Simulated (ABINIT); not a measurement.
# CaO (Lime): making up for missing bands

Wanted: gap and time of CaO (Lime) with truncated and completed band sums.

Main program and level: ABINIT 10.8.3; PBE and many-body steps on it, plane waves.

## (1) Set-up

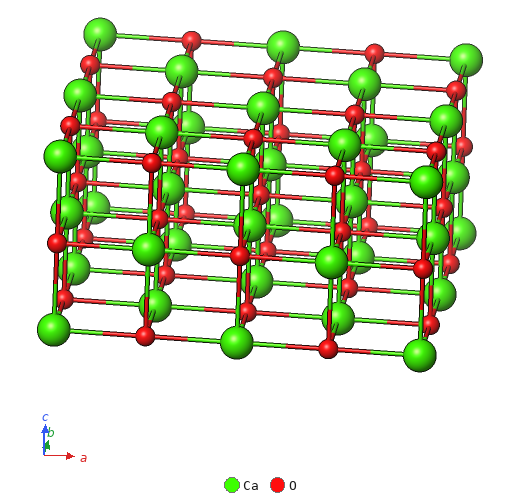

Start, viewed slightly off an axis; calcium green, oxygen red. 2×2×1 cells are drawn. This picture shows the conventional cell, with its axes. Some periodic images of atoms are drawn too.

Coordinates:

```cif
data_structure
_symmetry_space_group_name_H-M 'P 1'
_symmetry_Int_Tables_number 1
_cell_length_a 3.4033
_cell_length_b 3.4033
_cell_length_c 3.4033
_cell_angle_alpha 60.000
_cell_angle_beta 60.000
_cell_angle_gamma 60.000
_cell_volume 27.87
loop_
_atom_site_label
_atom_site_type_symbol
_atom_site_fract_x
_atom_site_fract_y
_atom_site_fract_z
_atom_site_occupancy
Ca1 Ca 0.00000 0.00000 0.00000 1
O2 O 0.50000 0.50000 0.50000 1
```

The cell and positions come from the Crystallography Open Database and are kept as given unless a step says otherwise.

## (2) Empty states on the mesh, 6×6×6 mesh, 251 bands

This step: ABINIT 10.8.3; DFT, PBE, plane waves, norm-conserving pseudopotentials.

The sums over transitions need many empty states on a uniform mesh; this step solves for them.

The input, run.abi:

```
acell 3*1.0 Angstrom
rprim 
  -0.000000000000 2.406500000000 2.406500000000
  2.406500000000 -0.000000000000 2.406500000000
  2.406500000000 2.406500000000 -0.000000000000
ntypat 2
znucl 20 8
natom 2
typat 1 2
xred 
  0.000000000000 0.000000000000 0.000000000000
  0.500000000000 0.500000000000 0.500000000000
pp_dirpath "pseudos"
pseudos "Ca.upf, O.upf"
ecut 36
ngkpt 6 6 6
nshiftk 1
shiftk 0 0 0
kptopt 1
chksymbreak 0
irdden 1
istwfk *1
nband 251
prtvol 0
optdriver 6
gwr_task "HDIAGO"
paral_kgb 0
occopt 1
indata_prefix "in"
outdata_prefix "out"
tmpdata_prefix "tmp"
```

Started as:

```console
$ OMP_NUM_THREADS=1 mpirun -n 8 abinit run.abi > log
```

Log:

```text
.Version 10.8.3 of ABINIT. v10.8.2 released Aug 2026.

 Symmetries : space group Fm -3 m (#225); Bravais cF (face-center cubic)
[... echo of the input left out ...]
== DATASET  1 ==================================================================
-   mpi_nproc: 8, omp_nthreads: 1 (-1 if OMP is not activated)

--- !DatasetInfo
iteration_state: {dtset: 1, }
dimensions: {natom: 2, nkpt: 16, mband: 251, nsppol: 1, nspinor: 1, nspden: 1, mpw: 1964, }
cutoff_energies: {ecut:  36.0, pawecutdg:  -1.0, }
[...]
Indirect band gap semiconductor
 Fundamental gap:     3.662 (eV)
   VBM:     5.064 (eV) at k: [ 0.0000E+00,  0.0000E+00,  0.0000E+00]
   CBM:     8.727 (eV) at k: [ 5.0000E-01,  5.0000E-01,  0.0000E+00]
 Direct gap:         4.037 (eV) at k: [ 5.0000E-01,  5.0000E-01,  0.0000E+00]

== END DATASET(S) ==============================================================
================================================================================

 -outvars: echo values of variables after computation  --------
           etotal      0.0000000000E+00
            nband         251
             nkpt          16
          spgroup         225
 [... the other variables as echoed above ...]

 Calculation completed.
```

Wall time 34 s (8 MPI ranks of Arm Neoverse N1, shared host); peak memory 2.1 GiB.

Numbers from this step:

```
gap                                                           : 3.662 eV
k of the valence top                                          : 0, 0, 0
k of the conduction bottom                                    : 0.5, 0.5, 0
least direct gap                                              : 4.037 eV
k points computed                                             : 16
lowest point of the top converged band, above the valence top : 222.7660 eV
```

On this mesh the gap is 3.662 eV.

The density comes from a self-consistent run that is not shown.

## (3) Screening, 6×6×6 mesh, 243 bands, screening to 304.8 eV

The RPA dielectric matrix is built and inverted for each q.

This step: RPA screening on PBE, plane waves, norm-conserving pseudopotentials.

run.abi: that of step 2 with these lines changed.

```diff
@@ -20,10 +20,11 @@
 chksymbreak 0
-irdden 1
 istwfk *1
-nband 251
-prtvol 0
-optdriver 6
-gwr_task "HDIAGO"
-paral_kgb 0
 occopt 1
+irdwfk 1
+optdriver 3
+nband 243
+ecuteps 11.2
+inclvkb 2
+awtr 1
+symchi 1
 indata_prefix "in"
```

Log:

```text
.Version 10.8.3 of ABINIT. v10.8.2 released Aug 2026.

 Symmetries : space group Fm -3 m (#225); Bravais cF (face-center cubic)
[... echo of the input left out ...]
== DATASET  1 ==================================================================
-   mpi_nproc: 8, omp_nthreads: 1 (-1 if OMP is not activated)

--- !DatasetInfo
iteration_state: {dtset: 1, }
dimensions: {natom: 2, nkpt: 16, mband: 243, nsppol: 1, nspinor: 1, nspden: 1, mpw: 1964, }
cutoff_energies: {ecut:  36.0, pawecutdg:  -1.0, }
electrons: {nelect:   1.60000000E+01, charge:   0.00000000E+00, occopt:   1.00000000E+00, tsmear:   1.00000000E-02, }

 SCREENING: Calculation of the susceptibility and dielectric matrices

 Based on a program developped by R.W. Godby, V. Olevano, G. Onida, and L. Reining.
 Incorporated in ABINIT by V. Olevano, G.-M. Rignanese, and M. Torrent.
.Using double precision arithmetic ; gwpc =  8

[... cell and pseudopotentials left out ...]
--------------------------------------------------------------------------------

 ==== K-mesh for the wavefunctions ====
 Number of points in the irreducible wedge :    16
[... list of points left out ...]
 Together with 48 symmetry operations and time-reversal symmetry
 yields   216 points in the full Brillouin Zone.

 ==== Q-mesh for the screening function ====
 Number of points in the irreducible wedge :    16
[... list of points left out ...]
 Together with 48 symmetry operations and time-reversal symmetry
 yields   216 points in the full Brillouin Zone.

 setmesh: FFT mesh size selected  =    27x   27x   27
          total number of points  =        19683

 vcoul_init : cutoff-mode = AUXILIARY_FUNCTION
 q-points for optical limit:   1
     1)      0.000010    0.000020    0.000030

- screening: taking advantage of time-reversal symmetry
- Maximum band index for partially occupied states nbvw = 8
- Remaining bands to be divided among processors   nbcw = 235
- Number of bands treated by each node ~29

 Number of electrons calculated from density =   16.0000; Expected =   16.0000
 average of density, n =  0.085062
 r_s =    1.4106
 omega_plasma =   28.1335 [eV]

 calculating chi0 at frequencies [eV] :
  1    0.000000E+00    0.000000E+00
  2    0.000000E+00    2.813348E+01

--------------------------------------------------------------------------------
  q-point number  1        q = ( 0.000000, 0.000000, 0.000000) [r.l.u.]
--------------------------------------------------------------------------------
[... chi0 elements left out ...]
 For q-point:  0.000010 0.000020 0.000030
  dielectric constant =   3.5646
  dielectric constant without local fields =   3.9237

  Average fulfillment of the sum rule on Im[epsilon] for q-point    1 :     86.88  [%]
[... wings left out ...]
  q-point number  2        q = ( 0.166667, 0.000000, 0.000000) [r.l.u.]
--------------------------------------------------------------------------------
[... chi0 elements left out ...]
  Average fulfillment of the sum rule on Im[epsilon] for q-point    2 :     89.79  [%]

 [... 14 further q-points ...]
```

It took 8.4 min on 8 MPI ranks; peak memory 2.7 GiB.

Numbers from this step:

```
ε∞ with local fields, on this mesh, along the program's q direction : 3.565
the same without local fields                                       : 3.924
plasma frequency                                                    : 28.13 eV
plane waves in the screening matrix                                 : 331
```

Local fields lower ε∞ by 9 %.

## (4) 243 bands

The self-energy is evaluated for the states that the input lists, and the levels follow from it, in one-shot runs by the linearised quasiparticle equation.

This step: G0W0 on PBE, plane waves, norm-conserving pseudopotentials.

run.abi: that of step 3 with these lines changed.

```diff
@@ -23,8 +23,17 @@
 irdwfk 1
-optdriver 3
+optdriver 4
 nband 243
+gwcalctyp 0
+ecutsigx 36
+symsigma 1
+nkptgw 2
+kptgw 
+  0.0000000000 0.0000000000 0.0000000000
+  0.5000000000 0.5000000000 0.0000000000
+bdgw 
+  6 12
+  7 10
 ecuteps 11.2
-inclvkb 2
-awtr 1
-symchi 1
+irdscr 1
+ppmodel 1
 indata_prefix "in"
```

Log:

```text
.Version 10.8.3 of ABINIT. v10.8.2 released Aug 2026.

 Symmetries : space group Fm -3 m (#225); Bravais cF (face-center cubic)
[... echo of the input left out ...]
== DATASET  1 ==================================================================
-   mpi_nproc: 8, omp_nthreads: 1 (-1 if OMP is not activated)

--- !DatasetInfo
iteration_state: {dtset: 1, }
dimensions: {natom: 2, nkpt: 16, mband: 243, nsppol: 1, nspinor: 1, nspden: 1, mpw: 1964, }
cutoff_energies: {ecut:  36.0, pawecutdg:  -1.0, }
electrons: {nelect:   1.60000000E+01, charge:   0.00000000E+00, occopt:   1.00000000E+00, tsmear:   1.00000000E-02, }

 SIGMA: Calculation of the GW corrections

 Based on a program developped by R.W. Godby, V. Olevano, G. Onida, and L. Reining.
 Incorporated in ABINIT by V. Olevano, G.-M. Rignanese, and M. Torrent.
.Using double precision arithmetic ; gwpc =  8

[... cell and pseudopotentials left out ...]
--------------------------------------------------------------------------------

 ==== K-mesh for the wavefunctions ====
 Number of points in the irreducible wedge :    16
[... list of points left out ...]
 Together with 48 symmetry operations and time-reversal symmetry
 yields   216 points in the full Brillouin Zone.

 ==== Q-mesh for screening function ====
 Number of points in the irreducible wedge :    16
[... list of points left out ...]
 Together with 48 symmetry operations and time-reversal symmetry
 yields   216 points in the full Brillouin Zone.

 vcoul_init : cutoff-mode = AUXILIARY_FUNCTION
 q-points for optical limit:   1
     1)      0.000010    0.000020    0.000030
 setmesh: FFT mesh size selected  =    36x   36x   36
          total number of points  =        46656

 Number of electrons calculated from density =   16.0000; Expected =   16.0000
 average of density, n =  0.085062
 r_s =    1.4106
 omega_plasma =   28.1335 [eV]

 === KS Band Gaps ===
  >>>> For spin  1
   Minimum direct gap =   4.0368 [eV], located at k-point      :   0.5000  0.5000  0.0000
   Fundamental gap    =   3.6624 [eV], Top of valence bands at :   0.0000  0.0000  0.0000
                                       Bottom of conduction at :   0.5000  0.5000  0.0000
 SIGMA fundamental parameters:
 PLASMON POLE MODEL  1
 number of plane-waves for SigmaX                 1917
 number of plane-waves for SigmaC and W            331
 number of plane-waves for wavefunctions          1917
 number of bands                                   243
 number of independent spin polarizations            1
 number of spinorial components                      1
 number of k-points in IBZ                          16
 number of q-points in IBZ                          16
 number of symmetry operations                      48
 number of k-points in BZ                          216
 number of q-points in BZ                          216
 number of frequencies for dSigma/dE                 9
 frequency step for dSigma/dE [eV]                0.25
 number of omega for Sigma on real axis              0
 max omega for Sigma on real axis  [eV]           0.00
 zcut for avoiding poles [eV]                     0.10

 EPSILON^-1 parameters (SCR file):
 dimension of the eps^-1 matrix on file            331
 dimension of the eps^-1 matrix used               331
 number of plane-waves for wavefunctions          1917
 number of bands                                   243
 number of q-points in IBZ                          16
 number of frequencies                               2
 number of real frequencies                          1
 number of imag frequencies                          1

 matrix elements of self-energy operator (all in [eV])

 Perturbative Calculation

--- !SelfEnergy_ee
iteration_state: {dtset: 1, }
kpoint     : [   0.000,    0.000,    0.000, ]
spin       : 1
KS_gap     :    4.714
QP_gap     :    6.290
Delta_QP_KS:    1.576
data: !SigmaeeData |
     Band     E0 <VxcDFT>   SigX SigC(E0)      Z dSigC/dE  Sig(E)    E-E0       E
        6   5.064 -19.387 -24.633   3.786   0.778  -0.285 -20.523  -1.136   3.928
        7   5.064 -19.387 -24.633   3.786   0.778  -0.285 -20.523  -1.136   3.928
        8   5.064 -19.387 -24.633   3.786   0.778  -0.285 -20.523  -1.136   3.928
        9   9.779 -10.893  -6.430  -3.941   0.843  -0.186 -10.453   0.440  10.219
       10  11.292 -13.900  -7.002  -4.868   0.841  -0.189 -12.193   1.707  12.999
       11  11.292 -13.900  -7.002  -4.868   0.841  -0.189 -12.193   1.707  12.999
       12  11.292 -13.900  -7.002  -4.868   0.841  -0.189 -12.193   1.707  12.999

--- !SelfEnergy_ee
iteration_state: {dtset: 1, }
kpoint     : [   0.500,    0.500,    0.000, ]
spin       : 1
KS_gap     :    4.037
QP_gap     :    6.360
Delta_QP_KS:    2.324
data: !SigmaeeData |
     Band     E0 <VxcDFT>   SigX SigC(E0)      Z dSigC/dE  Sig(E)    E-E0       E
        7   4.690 -18.916 -24.314   3.805   0.778  -0.286 -20.155  -1.240   3.450
        8   4.690 -18.916 -24.314   3.805   0.778  -0.286 -20.155  -1.240   3.450
        9   8.727 -11.430  -5.899  -4.255   0.850  -0.177 -10.346   1.084   9.811
       10  13.087 -16.112  -8.832  -5.007   0.832  -0.202 -14.221   1.891  14.978

== END DATASET(S) ==============================================================
================================================================================

 -outvars: echo values of variables after computation  --------
           etotal      0.0000000000E+00
            nband         243
             nkpt          16
          spgroup         225
 [... the other variables as echoed above ...]

 Calculation completed.
```

Run time: 69 s. Hardware: 8 MPI ranks; peak memory 2.9 GiB.

This step gave:

```yaml
g0w0_gap_on_the_points_computed: 5.883 eV
starting_gap_on_the_mesh: 3.662 eV
k_of_the_valence_top: 0, 0, 0
k_of_the_conduction_bottom: 0.5, 0.5, 0
z_at_the_valence_top: 0.778
z_at_the_conduction_bottom: 0.85
least_direct_g0w0_gap_on_the_computed_points: 6.291 eV
```

The gap on the mesh goes from 3.66 eV to 5.88 eV, a correction of +2.22 eV.

## (5) Screening, 6×6×6 mesh, 29 bands, screening to 304.8 eV

This step: RPA screening on PBE, plane waves, norm-conserving pseudopotentials.

run.abi: that of step 4 with these lines changed.

```diff
@@ -23,17 +23,8 @@
 irdwfk 1
-optdriver 4
-nband 243
-gwcalctyp 0
-ecutsigx 36
-symsigma 1
-nkptgw 2
-kptgw 
-  0.0000000000 0.0000000000 0.0000000000
-  0.5000000000 0.5000000000 0.0000000000
-bdgw 
-  6 12
-  7 10
+optdriver 3
+nband 29
 ecuteps 11.2
-irdscr 1
-ppmodel 1
+inclvkb 2
+awtr 1
+symchi 1
 indata_prefix "in"
```

Log:

```text
.Version 10.8.3 of ABINIT. v10.8.2 released Aug 2026.

 Symmetries : space group Fm -3 m (#225); Bravais cF (face-center cubic)
[... echo of the input left out ...]
== DATASET  1 ==================================================================
-   mpi_nproc: 8, omp_nthreads: 1 (-1 if OMP is not activated)

--- !DatasetInfo
iteration_state: {dtset: 1, }
dimensions: {natom: 2, nkpt: 16, mband: 29, nsppol: 1, nspinor: 1, nspden: 1, mpw: 1964, }
cutoff_energies: {ecut:  36.0, pawecutdg:  -1.0, }
electrons: {nelect:   1.60000000E+01, charge:   0.00000000E+00, occopt:   1.00000000E+00, tsmear:   1.00000000E-02, }

 SCREENING: Calculation of the susceptibility and dielectric matrices

 Based on a program developped by R.W. Godby, V. Olevano, G. Onida, and L. Reining.
 Incorporated in ABINIT by V. Olevano, G.-M. Rignanese, and M. Torrent.
.Using double precision arithmetic ; gwpc =  8

[... cell and pseudopotentials left out ...]
--------------------------------------------------------------------------------

 ==== K-mesh for the wavefunctions ====
 Number of points in the irreducible wedge :    16
[... list of points left out ...]
 Together with 48 symmetry operations and time-reversal symmetry
 yields   216 points in the full Brillouin Zone.

 ==== Q-mesh for the screening function ====
 Number of points in the irreducible wedge :    16
[... list of points left out ...]
 Together with 48 symmetry operations and time-reversal symmetry
 yields   216 points in the full Brillouin Zone.

 setmesh: FFT mesh size selected  =    27x   27x   27
          total number of points  =        19683

 vcoul_init : cutoff-mode = AUXILIARY_FUNCTION
 q-points for optical limit:   1
     1)      0.000010    0.000020    0.000030

- screening: taking advantage of time-reversal symmetry
- Maximum band index for partially occupied states nbvw = 8
- Remaining bands to be divided among processors   nbcw = 21
- Number of bands treated by each node ~2

 Number of electrons calculated from density =   16.0000; Expected =   16.0000
 average of density, n =  0.085062
 r_s =    1.4106
 omega_plasma =   28.1335 [eV]

 calculating chi0 at frequencies [eV] :
  1    0.000000E+00    0.000000E+00
  2    0.000000E+00    2.813348E+01

--------------------------------------------------------------------------------
  q-point number  1        q = ( 0.000000, 0.000000, 0.000000) [r.l.u.]
--------------------------------------------------------------------------------
[... chi0 elements left out ...]
 For q-point:  0.000010 0.000020 0.000030
  dielectric constant =   3.5417
  dielectric constant without local fields =   3.8930

  Average fulfillment of the sum rule on Im[epsilon] for q-point    1 :     34.40  [%]
[... wings left out ...]
  q-point number  2        q = ( 0.166667, 0.000000, 0.000000) [r.l.u.]
--------------------------------------------------------------------------------
[... chi0 elements left out ...]
  Average fulfillment of the sum rule on Im[epsilon] for q-point    2 :     63.38  [%]

 [... 14 further q-points ...]
```

The job ended after 45 s (8 MPI ranks; peak memory 1.2 GiB).

Numbers from this step:

```
ε∞ with local fields, on this mesh, along the program's q direction : 3.542
the same without local fields                                       : 3.893
plasma frequency                                                    : 28.13 eV
plane waves in the screening matrix                                 : 331
```

(Continued in part 2 of 2.)

[Paths, hosts, dates, memory and timing lines, banners, echoed tables and standing remarks are left out of the program output.]

[Logs are printed without paths, hosts, clocks, repeated set-up lines and the standing remarks that a program may print on its own settings, such as how far it seeks lower states.]

[Runs of the session that timed out or met a known fault of the program may be left out.]

[Hosts, paths, dates, database ids (printed as entryN), source tags and the programs' standing remarks are cut or masked in the printed files.]

[G0W0 gaps are taken among the corrected bands and points alone; a level outside them can change the order at an edge.]

[Where the unnamed code stands beside ABINIT at settings called matched, ABINIT's density can come from a denser mesh and the files from another edition; pairs whose starting gaps differed by over 0.03 eV were left out, so agreement reads better than it is.]
